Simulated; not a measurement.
# TePb (Fm-3m): further runs

Aim: see how the results for TePb move with the level of theory and the settings. Levels: PBE, PBEsol+D4. Tasks: dielectric tensor, optical spectrum.

Program: an electronic-structure code. These are calculated values, not measurements. Logs are shortened: lines on timing, memory, paths and dates and some standing lists are left out, and cuts for length are marked.

**1. The crystal as given**

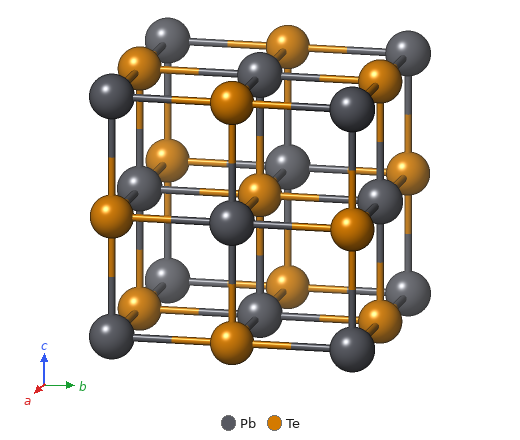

The structure, seen slightly off an axis (lead dark grey, tellurium orange).

**2. Dielectric tensor, PBE, 33.73 Å³/atom**

input.yaml reads:

```yaml
crystal:
  lattice:
    - [0.0, 3.231, 3.231]
    - [3.231, 0.0, 3.231]
    - [3.231, 3.231, 0.0]
  atoms:
    - { symbol: Pb, position: [0.0, 0.0, 0.0] }
    - { symbol: Te, position: [0.5, 0.5, 0.5] }
kpoints:
  mp_grid: { grid: [7, 7, 7] }
scf:
  occupations: { method: fixed }
hamiltonian:
  xc: pbe
  pseudopotentials: { kind: all_electron, datasets: crystal }
output: {}
dielectric: {}
```

Potentials or basis: all-electron PAW datasets made for the crystal.

On the command line:

```
dft run input.yaml --threads 1 --pin off --max-ram 2560MiB --backend cpu --events-out ev --progress --plain --runs-dir out
```

Output:

```text
Warning: RAYON_NUM_THREADS=1 ignored (pool sized by the plan → 1); use --threads N
hamiltonian.pseudopotentials.datasets: crystal makes datasets for this crystal and solves the spheres of its atoms anew in each pass: cutoff 270.0 eV, the density's 1080.0 eV; for an error of 0.50 meV an atom under PBE, 1.0 meV for the cell; an energy difference from a run of another recipe may be off by several times the error for the cell, under r2SCAN by more, where some 0.1 meV an atom stays at smaller errors; in a run that uses the all-electron wave functions in the spheres, carries its plane waves along with the cell (elastic.basis: deformed) or is on a recipe of such a run or, without exact exchange, of a hybrid, they include no finite-basis correction of the energy (for plane waves above the cutoff): energies differ from those of runs with it by up to 1.1 meV an atom at a dataset_error of 0.2 meV (4 under r2SCAN), and by more at a larger error or with an open f shell (one dataset_recipe, of a run without it, keeps both alike, but for a hybrid, which always has it); Te in spheres of 1.376 Å, 6 of its electrons in bands, 10 on its site; Pb in spheres of 1.376 Å, 14 of its electrons in bands; only band paths and densities of states list, in semicore columns, the levels of the semicore shells that are solved separately: 4d of Te
Engine: dft, x86_64-unknown-linux-gnu
Pseudopotentials: kind: all_electron
Pseudopotential: Pb, paw, valence charge 14, recommended cutoff 270 eV (normal), crystal/all_electron/pbe/scalar/gaussian/Pb, Koelling and Harmon's equation, gaussian nucleus
Pseudopotential: Te, paw, valence charge 16, recommended cutoff 270 eV (normal), crystal/all_electron/pbe/scalar/gaussian/Te, Koelling and Harmon's equation, gaussian nucleus
Functional definition: PBE
  parameter kappa = 0.804
  parameter beta = 0.06672455060314922
  exchange = pbe_x(kappa = kappa, mu = beta*pi^2/3)
  correlation = pbe_c(beta = beta)
davidson cushion auto → on  (no smearing: the cushion is to keep the highest requested band from converging to the state above it; pin scf.eigensolver.cushion to override)
Crystal: 2 atoms, lattice volume = 67.459 Å³
Basis set: ecut = 270 eV, 645 PW (Γ), exchange–correlation on 50×50×50 points (8 copies of the dense FFT grid, shifted against one another)
Bands: 14, of which v1, the nominal top of the filled ones, is band 10 counted from 1 (9 counted from 0)
Symmetry: 48 space group operations
k-points: 40 of 343 (irreducible under 8 space group operations, time reversal used)
Non-local potential: Pb, projectors of the file, l = 0: 1, l = 1: 1, l = 2: 2
Non-local potential: Te, projectors of the file, l = 0: 1, l = 1: 1
PAW form: soft (Blöchl's): semilocal exchange-correlation on the pseudo side does not see the compensation charge
PAW one-centre angular grid: Pb, 590 points (default); XC on its mesh's 1809 points in the sphere
PAW one-centre angular grid: Te, 110 points (default); XC on its mesh's 1857 points in the sphere
Initial density: superposition of atomic densities (neutral atoms: chi_scale 0, normalization atom)
Initial wavefunctions: pseudopotential atomic-orbital guess
Functional: x = pbe(κ = 0.804, μ = 0.2195149727645171), c = pbe(β = 0.06672455060314922)
iter 1 solved again at ethr=2.34e-3 eV; its pass at ethr=1.00e-1 eV (dr2=4.67e-1 eV) is discarded
SCF iter   1: F=—  HF=-752951.889689 eV  |F-HF|=—  |Δ(HF+E_count)|=         —  Δρ=1.72e-2  dr2=4.67e-1  ethr=2.34e-3  ⟨swp⟩=4.0  Hψ=3533  notcnv=0
preconditioner: auto → none  [insulator: Δε(μ)=1.127 eV  Ē_g=14.446 eV  n_scr=14 (ndim 8)  ℏωp=20.2 eV  f_vac=0.000  ε∞_Penn≈3.0]
iter 2 solved again at ethr=1.50e-4 eV; its pass at ethr=2.34e-3 eV (dr2=3.01e-2 eV) is discarded
SCF iter   2: F=—  HF=-752951.763065 eV  |F-HF|=—  |Δ(HF+E_count)|=   1.27e-1  Δρ=6.38e-3  dr2=3.11e-2  ethr=1.50e-4  ⟨swp⟩=2.0  Hψ=3089  notcnv=0  defer=2
SCF iter   3: F=—  HF=-752951.755893 eV  |F-HF|=—  |Δ(HF+E_count)|=   7.17e-3  Δρ=2.98e-3  dr2=5.57e-3  ethr=1.50e-4  ⟨swp⟩=3.0  Hψ=1483  notcnv=0
SCF iter   4: F=—  HF=-752951.756602 eV  |F-HF|=—  |Δ(HF+E_count)|=   7.10e-4  Δρ=6.95e-4  dr2=2.65e-4  ethr=2.79e-5  ⟨swp⟩=3.0  Hψ=1324  notcnv=0  defer=3
SCF iter   5: F=—  HF=-752951.756694 eV  |F-HF|=—  |Δ(HF+E_count)|=   9.12e-5  Δρ=1.01e-4  dr2=5.56e-6  ethr=1.32e-6  ⟨swp⟩=3.2  Hψ=1507  notcnv=0  defer=1
SCF iter   6: F=—  HF=-752951.756695 eV  |F-HF|=—  |Δ(HF+E_count)|=   1.23e-6  Δρ=1.67e-5  dr2=1.61e-7  ethr=2.78e-8  ⟨swp⟩=3.2  Hψ=2065  notcnv=0  defer=2
SCF iter   7: F=—  HF=-752951.756695 eV  |F-HF|=—  |Δ(HF+E_count)|=   1.84e-8  Δρ=1.44e-6  dr2=3.30e-9  ethr=8.03e-10  ⟨swp⟩=3.2  Hψ=1643  notcnv=0  defer=2
SCF iter   8: F=—  HF=-752951.756695 eV  |F-HF|=—  |Δ(HF+E_count)|=   2.68e-9  Δρ=2.88e-7  dr2=5.75e-11  ethr=1.65e-11  ⟨swp⟩=3.2  Hψ=1595  notcnv=0  defer=2
SCF iter   9: F=-752951.756695 eV  HF=-752951.756695 eV  |F-HF|=2.33e-10  |Δ(HF+E_count)|=    0.00e0  Δρ=6.63e-8  dr2=3.19e-12  ethr=1.00e-12  ⟨swp⟩=3.5  Hψ=1524  notcnv=0
SCF 1 converged in 9 iterations: F = -752951.756695 eV  dr2 = 3.19e-12
the response reads at least the filled bands of the reference SCF and the lowest empty band at each k-point, and that SCF's band table does not vouch for those bands. The notice of the band table in this run's record says why
NSCF: frozen V_eff on 5 k-points
DFPT response loops at Γ: preconditioner auto → none (the input reference at scf.mixing.eps_inf says where Resta's filter doesn't serve); β = 0.50; Broyden in place of MSR1
WARN: field response: the 7×7×7 k-mesh looks too coarse for the field response at k = (0.0000, 0.0000, 0.4286), direct gap 1.007 eV: take ε∞, Z* and everything formed from them as unconverged in the mesh. The response there varies over an interband length of 3.92 Å as this mesh's differences read it, which a coarse mesh reads short; the mesh's real-space period, 32.0 Å, is under 14 times that, 54.8 Å: points inside a basis were not begun: none includes the bands' part inside the spheres of datasets made for the crystal; else type a denser kpoints.mp_grid, and compare
SCF converged after 9 iterations
Free energy (F): -752951.756695 eV
Harris-Foulkes:  -752951.756695 eV  (|F-HF|=2.33e-10)
Internal energy: -752951.756695 eV  (E = F + TS)
E sigma→0 (E₀):  -752951.756695 eV
Past the cutoff: waves up to 1.5 times it would add -0.000313 eV an atom, which no energy here includes
By the cutoff:   a pressure is off by up to 0.013 GPa (6 times that energy over an atom's volume, and 0.004 GPa: a bound that held against runs at twice the plane waves)
Past the cutoffs: a stress includes 0.0018 GPa for waves and charges beyond them
In the spheres:  the bands' charges fall short by 8.7e-8 e at most (sound up to 1e-3), those of shells solved beside the bands by 3.6e-7 e (sound up to 5e-4)
Fermi energy:    11.717785 eV
--- Per-component energies (eV) ---
  E_band       = 20.405456
  E_kinetic    = 220.261786
  E_local      = -2412.398744  (includes V_loc(G=0)·N_el)
  E_nonlocal   = 380.780383
  E_hartree    = 1120.348611
  E_xc         = -171.671661
  E_vxc        = -193.117184  (∫ρ·V_xc dr)
  E_paw        = -757049.893136  (= ΣΔE_a)
  E_vpaw       = -8029.553302  (= ΣTr[D̂ρ^β])
  E_ewald      = -2852.919164
  E_smearing   = -0.000000  (= −TS)
  E_closure    = 7813.735231  (closes the sum)
  Σ components = -752951.756695   (vs F -752951.756695, Δ=0.00e0)
  The terms above E_closure are by the made datasets' own strengths, without shells solved beside the bands.
--- Band table (eV; the first three rows and the last of 40) ---
  k-point 0: bands = ["-4.9099", "-4.9099", "-4.9011", "-4.9011", "-4.9011", "-0.2032", "6.2305", "10.4674", "10.4674", "10.4674", "15.8967", "15.8967", "15.8967", "17.6361"]
  k-point 1: bands = ["-4.9125", "-4.9125", "-4.9006", "-4.8983", "-4.8983", "-0.0290", "5.6736", "10.5197", "10.5197", "10.7745", "14.9503", "15.1578", "15.1578", "17.4682"]
  k-point 2: bands = ["-4.9193", "-4.9193", "-4.8997", "-4.8910", "-4.8910", "0.4629", "4.5049", "10.6803", "10.6803", "11.2868", "13.6426", "13.9981", "13.9981", "18.0204"]
  k-point 39: bands = ["-4.9529", "-4.9126", "-4.8968", "-4.8898", "-4.8769", "1.5948", "3.7945", "7.9190", "8.5477", "11.1387", "13.7617", "16.5274", "17.3343", "17.9570"]
--- Dielectric response (ions clamped): 1 representative field direction + reference, on 40 of 343 k-points (Σ response iterations 10) ---
  k mesh reduced under 8 symmetry operations, with k and −k counted as one. Each operation leaves every solved perturbation unchanged. A smaller set is not considered because the run solves the response to a homogeneous field
  ε∞ (high-frequency dielectric tensor):
       26.104869    -0.000000     0.000000
        0.000000    26.104869    -0.000000
        0.000000     0.000000    26.104869
  Born effective charges Z* (e; rows j = field, columns β = displacement):
    site 0:
         5.72603    0.00000    0.00000
        -0.00000    5.72603    0.00000
         0.00000   -0.00000    5.72603
    site 1:
        -5.72603   -0.00000   -0.00000
         0.00000   -5.72603   -0.00000
        -0.00000    0.00000   -5.72603
  Z* charge neutrality: 1.569e-4 e pre-enforcement
  k-mesh period / interband length: 32.0 Å / 3.92 Å = 8.17 at k = (0.0000, 0.0000, 0.4286), direct gap 1.007 eV — UNDER 14: by this measure the k-mesh is too coarse for the response
```

Run time: 39 s. Hardware: 1 thread of Intel Xeon 6975P-C (Granite Rapids), shared host; peak memory 0.84 GiB.

What came out:

- Free energy: -752951.7567 eV
- Band gap on the k mesh: 1.01 eV, direct

Caveat: spin-orbit coupling is left out, which moves the levels of the heavy elements; an odd mesh through Γ misses points on the zone boundary, where band edges often lie.

**3. Optical spectrum, PBEsol+D4 (volume scaled by 1.08)**

input.yaml reads:

```yaml
crystal:
  lattice: { a: 6.62991874, b: 6.62991874, c: 6.62991874, alpha: 90.0, beta: 90.0, gamma: 90.0 }
  space_group: 225
  setting: { hermann_mauguin: Fm-3m }
  reduce_to_primitive: true
  atoms:
    - { symbol: Pb, position: [0.0, 0.0, 0.0] }
    - { symbol: Te, position: [0.5, 0.0, 0.0] }
kpoints:
  mp_grid: { grid: [7, 7, 7] }
scf:
  occupations: { method: fixed }
hamiltonian:
  xc: pbesol
  dispersion: d4
  pseudopotentials: { kind: all_electron, lapw: { basis_error: 0.002 } }
output:
  eigenvalues: true
  optics:
    e_range: [0, 14]
    de: 0.1
    sigma: 0.1
    nscf_kmesh: { grid: [10, 10, 10] }
```

Potentials or basis: all-electron LAPW, scalar-relativistic.

On the command line:

```
dft run input.yaml --threads 1 --pin off --max-ram 2560MiB --backend cpu --events-out ev --progress --plain --runs-dir out
```

Output:

```text
Warning: RAYON_NUM_THREADS=1 ignored (pool sized by the plan → 1); use --threads N
crystal.space_group: 225 is read as Fm-3m: the typed cell holds Pb4Te4 (Pb 4a, Te 4b). Least distances (Å): Pb–Pb 4.688, Pb–Te 3.315, Te–Te 4.688
[... 58 lines left out ...]
  k-point 1: bands = ["-148.0482", "-129.0287", "-118.0869", "-118.0852", "-118.0852", "-118.0852", "-118.0839", "-118.0839", "-118.0839", "-98.1495", "-98.1495", "-98.1495", "-70.8145", "-70.8145", "-70.8145", "-25.5870", "-25.5870", "-25.5827", "-25.5827", "-25.5827", "-6.2985", "-6.2985", "-6.2908", "-6.2892", "-6.2892", "-1.0321", "4.0212", "9.2356", "9.2356", "9.3971", "13.3107", "13.5547", "13.5547", "15.9987", "16.5435", "16.5435"]
  k-point 2: bands = ["-148.0482", "-129.0287", "-118.0869", "-118.0852", "-118.0852", "-118.0852", "-118.0839", "-118.0839", "-118.0839", "-98.1495", "-98.1495", "-98.1495", "-70.8145", "-70.8145", "-70.8145", "-25.5870", "-25.5870", "-25.5826", "-25.5826", "-25.5826", "-6.3032", "-6.3032", "-6.2899", "-6.2837", "-6.2837", "-0.5975", "3.0723", "9.3809", "9.3809", "9.7861", "12.0639", "12.4982", "12.4982", "16.4701", "17.5276", "17.5276"]
  k-point 19: bands = ["-148.0482", "-129.0287", "-118.0869", "-118.0852", "-118.0852", "-118.0852", "-118.0839", "-118.0839", "-118.0839", "-98.1495", "-98.1495", "-98.1495", "-70.8145", "-70.8145", "-70.8145", "-25.5871", "-25.5868", "-25.5826", "-25.5825", "-25.5822", "-6.3253", "-6.2980", "-6.2879", "-6.2827", "-6.2734", "0.3356", "2.4742", "6.8595", "7.4236", "9.7347", "12.1996", "14.8323", "15.5658", "16.3191", "17.4470", "20.5415"]
```

Wall time 1.8 min (1 thread of Intel Xeon Platinum 8259CL at 2.50GHz (Skylake/Cascade Lake), shared host); peak memory 0.51 GiB.

Results:

```yaml
Free_energy: -752722.2686 eV
Band_gap_on_the_k_mesh: 1.05 eV, direct
```

Levels at points of the mesh, in eV from the valence-band top:
```csv
k point,band 26,band 27,band 28,band 29,band 30,band 31,band 32,band 33,band 34,band 35
"(0.00, 0.00, 0.00)",-11.34,-5.70,-0.96,-0.96,-0.96,4.06,4.06,4.06,6.04,6.04
```

Dielectric function (mean over the directions given):
| energy (eV) | real part | imaginary part |
| --- | --- | --- |
| 0.30 | 28.29 | 0.00 |
| 0.70 | 32.30 | 0.35 |
| 1.20 | 51.21 | 2.27 |
| 1.70 | 91.04 | 62.11 |
| 2.10 | -46.75 | 42.81 |
| 2.60 | -20.22 | 18.29 |
| 3.10 | -17.51 | 5.87 |
| 3.60 | -10.75 | 6.39 |
| 4.00 | -3.88 | 2.36 |
| 4.50 | -3.71 | 0.95 |
| 5.00 | -1.73 | 1.83 |
| 5.40 | 0.06 | 1.65 |
| 5.90 | 1.90 | 4.16 |
| 6.40 | 0.30 | 5.85 |
| 6.90 | -2.78 | 3.63 |
| 7.30 | -2.27 | 2.57 |
| 7.80 | -1.96 | 1.10 |
| 8.30 | -1.15 | 2.70 |
| 8.80 | -0.53 | 0.83 |
| 9.20 | -0.35 | 2.30 |
| 9.70 | -1.10 | 1.36 |
| 10.20 | -1.10 | 1.16 |
| 10.60 | -0.87 | 1.18 |
| 11.10 | -0.88 | 0.91 |
| 11.60 | -0.66 | 0.52 |
| 12.10 | -0.24 | 0.67 |
| 12.50 | -0.30 | 0.57 |
| 13.00 | -0.16 | 0.65 |
| 13.50 | -0.01 | 0.23 |
| 14.00 | -0.05 | 0.57 |

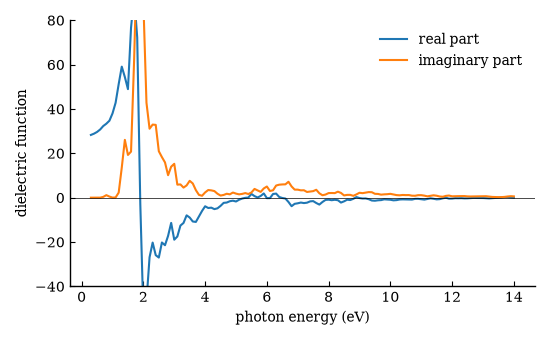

The dielectric function.

Caveat: local fields are left out; spectra need much finer meshes, so this one isn't converged; independent-particle spectra lack excitons; spin-orbit coupling is left out, which moves the levels of the heavy elements; an odd mesh through Γ misses points on the zone boundary, where band edges often lie.
